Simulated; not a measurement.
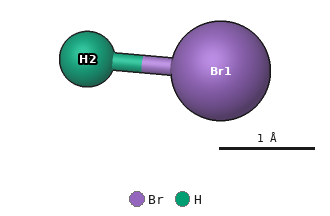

The structure as given in the input (ball-and-stick view, seen at a tilt; atoms are numbered from 1 in the order of the input). Bond lengths as drawn: Br–H 1.43 Å.

Geometry relaxation of HBr

The run: geometry relaxation of HBr. Method and program: RKS PBE0-D4/def2-TZVP.

Figures and captions count atoms from 1; the log counts them from 0 in places.

**Input**
```yaml
crystal:
  periodic: [false, false, false]
  atoms:
    - {symbol: Br, position_ang: [-2.518354, 0.266952, 0.454111]}
    - {symbol: H, position_ang: [-2.002927, 1.403384, -0.234777]}
basis:
  gaussian: {orbitals: def2-TZVP}
hamiltonian: {xc: pbe0, dispersion: d4}
relax: {f_tol: 0.005, max_steps: 200}
```

Machine: 8 threads of Arm Neoverse V2, 23 GiB of memory available, shared host.

Launched with:
```bash
dft run in.yaml --threads 8 --pin off --events-out ev --progress --plain --max-ram 19148MiB
```

**The program's output**
```
Functional definition: PBE0
  name "PBE0"
  cite "Adamo & Barone, J. Chem. Phys. 110, 6158 (1999) doi:10.1063/1.478522"
  cite "Perdew, Burke & Ernzerhof, Phys. Rev. Lett. 77, 3865 (1996) doi:10.1103/PhysRevLett.77.3865"
  parent pbe
  parameter a = 0.25
  parameter kappa = 0.804
  parameter beta = 0.06672455060314922
  exchange = (1 - a)*pbe_x(kappa = kappa, mu = beta*pi^2/3) + a*exact_x
  correlation = pbe_c(beta = beta)
457 factors; their error is unknown
mean field evaluation 1: about -70054.0297 eV, gradient 6.5e0 eV
mean field evaluation 2: about -70054.0965 eV, gradient 3.6e0 eV
mean field evaluation 4: about -70054.1315 eV, gradient 7.0e-2 eV
mean field evaluation 8: about -70054.5725 eV, gradient 6.7e-3 eV
mean field -70054.57247889 eV, -2574.4580539045 hartree, gradient 2.1e-5 eV, S^2 0.000000; 0 other end points of the search recorded, 0 dependent functions left out
the calculation of the forces begins
reference -70054.57249617 eV, -2574.4580545396 hartree; 18, 18 occupied and 36, 36 virtual orbitals, 457 factors
relax step   1: F+E_penalty+E_count = -70054.57799981 eV  Δ(F+E_penalty+E_count) = +0.000e0 eV  max|allowed force component| = 9.914e-2 eV/Å  Δτ_max = 0.0000 Å  (23 SCF iters, accepted)
these checks for a lower state are left out or cut short: starts, cluster_reference, orbital_swaps, neighbouring_geometries, increment
457 factors; their error is unknown
mean field evaluation 16: about -70054.1322 eV, gradient 1.5e-4 eV
mean field -70054.57277241 eV, -2574.4580646913 hartree, gradient 9.2e-6 eV, S^2 0.000000; 0 other end points of the search recorded, 0 dependent functions left out
the calculation of the forces begins
reference -70054.57278969 eV, -2574.4580653263 hartree; 18, 18 occupied and 36, 36 virtual orbitals, 457 factors
relax step   2: F+E_penalty+E_count = -70054.57829202 eV  Δ(F+E_penalty+E_count) = -2.922e-4 eV  max|allowed force component| = 1.767e-2 eV/Å  Δτ_max = 0.0020 Å  (29 SCF iters, accepted)
these checks for a lower state are left out or cut short: starts, cluster_reference, orbital_swaps, neighbouring_geometries, increment
457 factors; their error is unknown
mean field -70054.57278216 eV, -2574.4580650495 hartree, gradient 9.1e-6 eV, S^2 0.000000; 0 other end points of the search recorded, 0 dependent functions left out
the calculation of the forces begins
reference -70054.57279944 eV, -2574.4580656843 hartree; 18, 18 occupied and 36, 36 virtual orbitals, 457 factors
relax step   3: F+E_penalty+E_count = -70054.57830148 eV  Δ(F+E_penalty+E_count) = -9.460e-6 eV  max|allowed force component| = 7.373e-5 eV/Å  Δτ_max = 0.0004 Å  (29 SCF iters, accepted)
457 factors; their error is unknown
mean field evaluation 32: about -70054.1322 eV, gradient 1.2e-4 eV
```

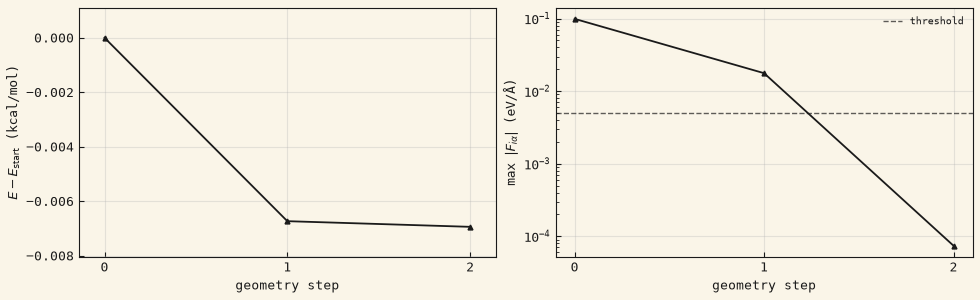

Progress of the relaxation, step by step (the first geometry is step 0 here and step 1 in the log). The atoms keep their places after the best rigid fit (all moves are under 0.005 Å). Among the contacts that change: Br1–H2 1.425 → 1.421 Å. The energy falls by 0.01 kcal/mol in 2 geometry steps. Largest force component: 0.099 eV/Å at the start, under 0.0001 eV/Å at the end. (Atoms are counted from 1 in the order of the input.)

```
mean field -70054.57278216 eV, -2574.4580650495 hartree, gradient 9.1e-6 eV, S^2 0.000000; 1 other end points of the search recorded, 0 dependent functions left out
the calculation of the forces begins
reference -70054.57279944 eV, -2574.4580656843 hartree; 18, 18 occupied and 36, 36 virtual orbitals, 457 factors
Total energy: -70054.57831875 eV, -2574.4582685156 hartree
Atom 0 at    -2.517480     0.268880     0.452942 Å, force    -0.000033    -0.000074     0.000045 eV/Å
Atom 1 at    -2.003801     1.401456    -0.233608 Å, force     0.000033     0.000074    -0.000045 eV/Å
Dipole moment:     0.071721     0.158132    -0.095857 e Å
```

**Trajectory as extended XYZ (Å, eV, eV/Å), 3 frames, from step=1 to step=3**
```
2
Properties=species:S:1:pos:R:3:forces:R:3 step=1 energy=-70054.57800
Br   -2.5184    0.2670    0.4541    0.0450   0.0991  -0.0601
H    -2.0029    1.4034   -0.2348   -0.0450  -0.0991   0.0601
2
Properties=species:S:1:pos:R:3:forces:R:3 step=2 energy=-70054.57829
Br   -2.5176    0.2685    0.4531    0.0080   0.0177  -0.0107
H    -2.0036    1.4018   -0.2338   -0.0080  -0.0177   0.0107
2
Properties=species:S:1:pos:R:3:forces:R:3 step=3 energy=-70054.57830
Br   -2.5175    0.2689    0.4529    0.0000  -0.0001   0.0000
H    -2.0038    1.4015   -0.2336    0.0000   0.0001   0.0000
```

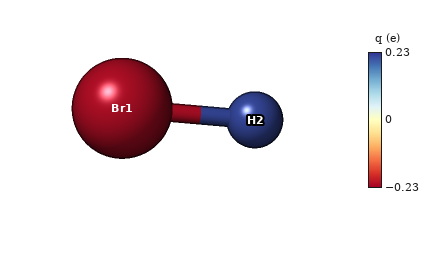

Mulliken charges, as the colour of each atom (ball-and-stick view, seen at an oblique angle; atoms are numbered from 1 in the order of the input; Mulliken charges depend strongly on the basis). By element: Br −0.22 and H +0.22 e.

**Results in brief**

```tsv
quantity	value
outcome	converged
total energy	−70054.5783 eV
mean-field energy	−70054.5728 eV
dispersion energy	−0.0055 eV
SCF solution under orbital rotations	stable
largest force (length of the vector) at the end	under 0.001 eV/Å
dipole moment	0.95 D
wall time	0.6 s (CPU time 2.7 s)
peak memory	0.46 GiB
```
